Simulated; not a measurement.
# Quasiparticle gap of Si3N4 (Fd-3m)

Wanted: the fundamental gap of Si3N4 (Fd-3m) with a many-body correction, and what it costs.

Main program and level: unnamed code; PBE, then G0W0 on it, plane waves, PAW.

**Experimental background.**

- Gap 4.3 ± 0.25 eV: gap from soft X-ray absorption and emission edges; soft X-ray absorption and emission spectroscopy; powder (earlier literature measurement) (quoted in “Photoluminescence and electronic transitions in cubic silicon nitride”, 2016, pmc:4698759).

This is a report of a sequence of runs, with most program output left out.

**1. Set-up**

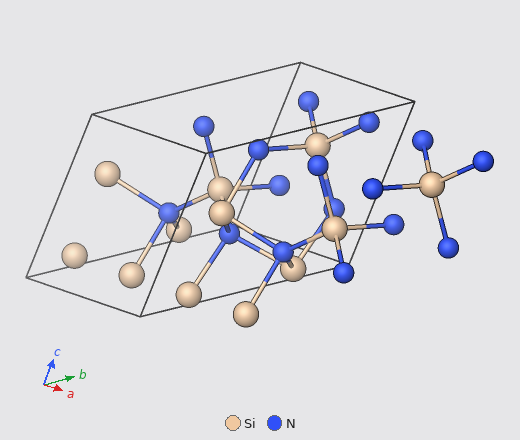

Start, viewed slightly off an axis; silicon light orange, nitrogen blue. 2×1×1 cells are drawn. Bonds to atoms that aren't drawn are left out.

Coordinates:

```cif
data_structure
_symmetry_space_group_name_H-M 'Fd-3m:1'
_symmetry_Int_Tables_number 227
_cell_length_a 7.7874
_cell_length_b 7.7874
_cell_length_c 7.7874
_cell_angle_alpha 90.000
_cell_angle_beta 90.000
_cell_angle_gamma 90.000
_cell_volume 472.26
loop_
_atom_site_label
_atom_site_type_symbol
_atom_site_symmetry_multiplicity
_atom_site_Wyckoff_symbol
_atom_site_fract_x
_atom_site_fract_y
_atom_site_fract_z
_atom_site_occupancy
Si1 Si 16 d 0.37500 0.87500 0.12500 1
Si2 Si 8 a 0.25000 0.25000 0.25000 1
N1 N 32 e 0.36756 0.86756 0.36756 1
```

The cell and positions are those that the Materials Project relaxed with its own functionals (PBE, PBE+U or r2SCAN), kept fixed. This is not the form that Si3N4 usually takes at ambient conditions.

**2. Bands along the symmetry lines**

Levels along a band path, at the cheap level, show where the edges lie and whether the meshes to come will hold them.

This step: DFT, PBE, plane waves, PAW; PAW set soft_1.

input.yaml

```yaml
crystal:
  lattice:
    - [0.0, 3.893718, 3.893718]
    - [3.893718, 0.0, 3.893718]
    - [3.893718, 3.893718, 0.0]
  atoms:
    - { symbol: Si, position: [0.125, 0.125, 0.625] }
    - { symbol: Si, position: [0.125, 0.625, 0.125] }
    - { symbol: Si, position: [0.625, 0.125, 0.125] }
    - { symbol: Si, position: [0.125, 0.125, 0.125] }
    - { symbol: Si, position: [0.75, 0.75, 0.75] }
    - { symbol: Si, position: [0.5, 0.5, 0.5] }
    - { symbol: "N", position: [0.367563, 0.367563, 0.367563] }
    - { symbol: "N", position: [0.352689, 0.882437, 0.882437] }
    - { symbol: "N", position: [0.882437, 0.882437, 0.352689] }
    - { symbol: "N", position: [0.882437, 0.352689, 0.882437] }
    - { symbol: "N", position: [0.367563, 0.367563, 0.897311] }
    - { symbol: "N", position: [0.367563, 0.897311, 0.367563] }
    - { symbol: "N", position: [0.882437, 0.882437, 0.882437] }
    - { symbol: "N", position: [0.897311, 0.367563, 0.367563] }
kpoints:
  mp_grid: { grid: [6, 6, 6] }
  band_path:
    path:
      - [[0.0, 0.0, 0.0], [0.5, 0.0, 0.5], [0.625, 0.25, 0.625]]
      - [[0.375, 0.375, 0.75], [0.0, 0.0, 0.0], [0.5, 0.5, 0.5], [0.5, 0.25, 0.75], [0.5, 0.0, 0.5]]
    npoints: 10
hamiltonian:
  xc: pbe
  pseudopotentials: { kind: paw, paw: { folder: soft_1 } }
scf:
  occupations: { method: fermi_dirac, width: 0.02 }
  n_extra_bands: 8
output:
  eigenvalues: true
  forces: true
  stress: true
  write_density: true
  write_potential: true
  elf: true
  volumetric_format: npy
```

Command:

```
$ dft run input.yaml --threads 3 --pin off --max-ram 92160MiB --backend cuda --events-out ev --progress --plain --runs-dir out --devices 1 --max-vram 13GiB
```

Wall time 12 s (1 × NVIDIA H100 80GB HBM3 (shared by 6 runs) with 3 threads of AMD EPYC 7R13 (Zen 3), shared host); peak memory 0.94 GiB.

Numbers from this step:

| Property | Result |
| --- | --- |
| pressure | 0.1153 GPa |
| filled bands | 32 |
| gap | 3.341 eV |
| valence top at | k = (0.000, 0.167, -0.167) |
| conduction bottom at | Γ |
| least direct gap | 3.384 eV |

The gap is indirect, with the least direct gap 0.04 eV higher.

The electronic bands at the labelled points (eV, zero at the top of the highest nominally filled band):

| point | band 29 | band 30 | band 31 | band 32 | band 33 | band 34 | band 35 | band 36 |
| --- | --- | --- | --- | --- | --- | --- | --- | --- |
| Γ | -0.16 | -0.04 | -0.04 | -0.04 | 3.34 | 3.34 | 3.34 | 4.88 |
| X | -1.10 | -1.10 | -0.42 | -0.42 | 6.62 | 6.62 | 6.95 | 6.95 |
| U | -1.45 | -1.20 | -0.96 | -0.21 | 6.19 | 6.64 | 6.92 | 7.12 |
| jump to K | -1.45 | -1.20 | -0.96 | -0.21 | 6.19 | 6.64 | 6.92 | 7.12 |
| Γ | -0.16 | -0.04 | -0.04 | -0.04 | 3.34 | 3.34 | 3.34 | 4.88 |
| L | -0.47 | -0.47 | -0.33 | -0.33 | 4.92 | 5.76 | 5.76 | 6.23 |
| W | -1.05 | -1.05 | -0.73 | -0.73 | 6.64 | 6.64 | 7.15 | 7.15 |
| X | -1.10 | -1.10 | -0.42 | -0.42 | 6.62 | 6.62 | 6.95 | 6.95 |

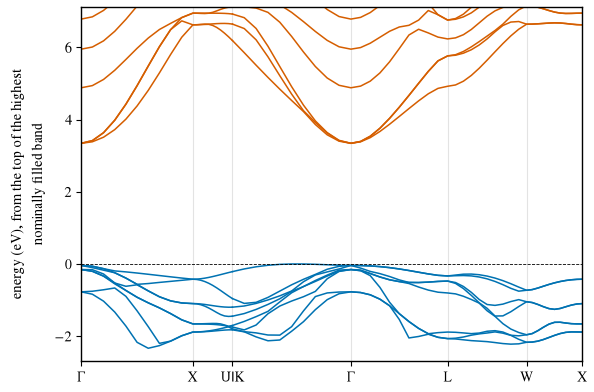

Electronic bands along the path; lines of filled and empty bands in two colours.

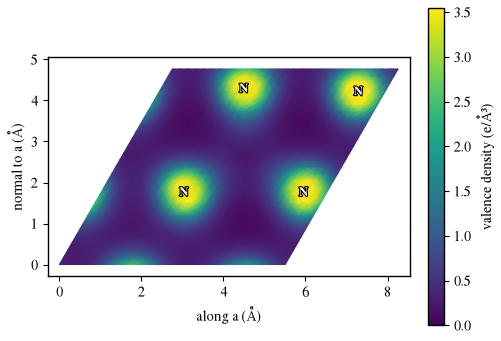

Valence density in the ac plane at fractional y = 0.353, with atoms of N within 0.2 Å of it. It is the smooth field of the valence electrons, not physical close to the nuclei.

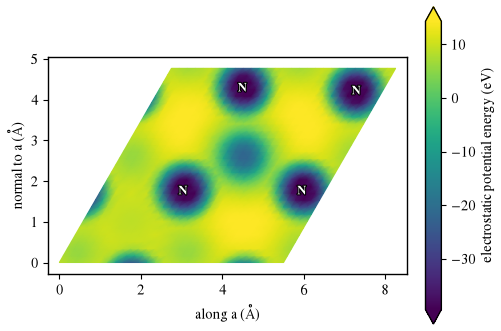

Electrostatic potential energy in the ac plane at fractional y = 0.353, with atoms of N within 0.2 Å of it. With pseudopotentials it is smooth inside the atoms' cores, unlike the true potential.

**3. The quasiparticle correction**

Now the one-shot GW correction: screening in the RPA, then the self-energy of the levels asked for. This step takes PAW set soft_1 files.

This step: G0W0 on PBE, plane waves, PAW; PAW set soft_1.

input.yaml, the sections that differ from step 2:

```yaml
kpoints:
  mp_grid: { grid: [4, 4, 4] }
scf:
  occupations: { method: fixed }
gw:
  n_empty_bands: 647
  ecut_chi: 180.0
  qp_bands: [v4, c4]
  qp_kpoints: band_edges
  screening: { model: contour_deformation }
# crystal, hamiltonian: as in step 2
# output: removed
```

The job ended after 31 s (1 × NVIDIA H100 80GB HBM3 (shared by 6 runs) with 3 threads; peak memory 1.9 GiB).

This step gave:

| Property | Result |
| --- | --- |
| bands summed | 679 |
| RPA ε∞ on this mesh (eigenvalues) | 5.070, 5.070, 5.070 |
| plane waves in the screening matrix | 645 |
| q-points in the mesh | 64 |
| G0W0 gap on the mesh | 4.752 eV |
| k of the valence top | 0, 0.25, -0.25 |
| k of the conduction bottom | 0, 0, 0 |
| starting gap on the mesh | 3.368 eV |
| Z at the valence top | 0.7987 |
| Z at the conduction bottom | 0.8355 |
| least direct G0W0 gap on the computed points | 4.777 eV |

The gap on the mesh goes from 3.37 eV to 4.75 eV, a correction of +1.38 eV. Between the two edge states, bare exchange in place of the xc potential would open the gap by 8.60 eV, and correlation takes back 7.21 eV. The start differs from the 3.34 eV found before because this mesh misses an edge.

Limits: finite bands, cutoff and mesh. v1 is the top filled band, c1 the lowest empty one. The levels before and after the correction (eV, zero at the valence-band top of each column):

|  | conduction bottom | valence top |
| --- | --- | --- |
| Kohn-Sham | 3.37 | 0.00 |
| G0W0 | 4.75 | 0.00 |

|  | level | occupation | energy (eV) |
| --- | --- | --- | --- |
| Kohn-Sham | Γ v3-v1 | 2 | -0.015 |
| Kohn-Sham | Γ c1-c3 | 0 | 3.368 |
| Kohn-Sham | (0 0.25 -0.25) v3 | 2 | -0.934 |
| Kohn-Sham | (0 0.25 -0.25) v2 | 2 | -0.844 |
| Kohn-Sham | (0 0.25 -0.25) v1 | 2 | 0.000 |
| Kohn-Sham | (0 0.25 -0.25) c1 | 0 | 5.083 |
| Kohn-Sham | (0 0.25 -0.25) c2 | 0 | 5.592 |
| Kohn-Sham | (0 0.25 -0.25) c3 | 0 | 5.873 |
| G0W0 | Γ v3-v1 | 2 | -0.025 |
| G0W0 | Γ c1-c3 | 0 | 4.752 |
| G0W0 | (0 0.25 -0.25) v3 | 2 | -1.038 |
| G0W0 | (0 0.25 -0.25) v2 | 2 | -0.932 |
| G0W0 | (0 0.25 -0.25) v1 | 2 | 0.000 |
| G0W0 | (0 0.25 -0.25) c1 | 0 | 6.551 |
| G0W0 | (0 0.25 -0.25) c2 | 0 | 7.121 |
| G0W0 | (0 0.25 -0.25) c3 | 0 | 7.373 |

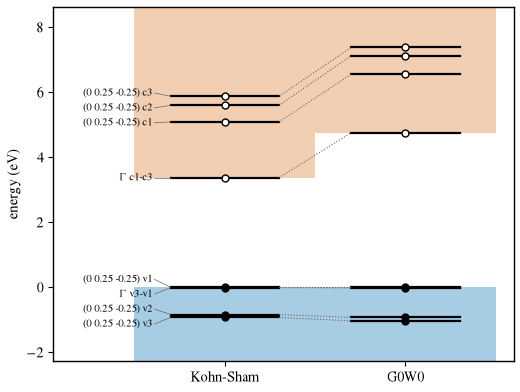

Levels before and after the correction. Shaded: valence and conduction bands. Filled marks are occupied levels, open marks empty ones.

How the two edges are built up, in eV (the quasiparticle level is the starting level plus Σx plus Σc less Vxc):

| run | edge | start | Σx | Σc | Vxc | Z | QP |
| --- | --- | --- | --- | --- | --- | --- | --- |
| G0W0 | valence top | 10.95 | -22.35 | 2.93 | -18.56 | 0.80 | 10.09 |
| G0W0 | conduction bottom | 14.32 | -8.58 | -4.28 | -13.39 | 0.84 | 14.84 |

The mesh misses an edge: the PBE gap is 3.37 eV on it and 3.34 eV over path and its own mesh together. Taking the shift of +1.38 eV as rigid gives 4.73 eV for the zone.

**4. Outcome**

```yaml
pbe_gap: 3.34 eV, indirect (only 42 meV under the direct gap)
g0w0_gap_on_the_mesh: 4.75 eV, from k = (0.000, 0.250, -0.250) to k = Γ
g0w0_gap_over_the_zone_rigid_shift: 4.73 eV
gw_settings: 4×4×4 mesh, 647 empty bands, screening to 180 eV, PAW set soft_1 files
known_limits: not at the basis limit
```

G0W0 changes the gap by +1.38 eV, from 3.37 eV to 4.75 eV on the mesh: the valence edge shifts by −0.86 eV and the conduction edge by +0.52 eV on the run's own scale. Z is 0.80 and 0.84 at the edges, as usual for well-defined quasiparticles. The GW step took 31 s, about 2.6 times the 12 s of the PBE step. The run is at finite bands, cutoff and mesh; with a second rung (332 bands and 108 eV gave 4.56 eV, 679 bands and 180 eV 4.75 eV), a line in one over the bands estimates the limit at 4.94 eV on this mesh. Against experiment, by G0W0@PBE: the gap of 4.73 eV lies +0.43 eV from the measured 4.3 ± 0.25 eV (electronic, quoted 2016). The step to the limit would move the fundamental gap by +0.18 eV. The calculation has static nuclei and no excitons; a measured gap holds zero-point and thermal motion, which mostly lowers it.

[Paths, hosts, dates, memory and timing lines, banners, echoed tables and standing remarks are left out of the program output.]

[Logs are printed without paths, hosts, clocks, repeated set-up lines and the standing remarks that a program may print on its own settings, such as how far it seeks lower states.]

[Runs of the session that timed out or met a known fault of the program may be left out.]

[Cells called generated may have been cut or substituted from an entry of the Crystallography Open Database or the Materials Project.]

[Hosts, paths, dates, database ids (printed as entryN), source tags and the programs' standing remarks are cut or masked in the printed files.]
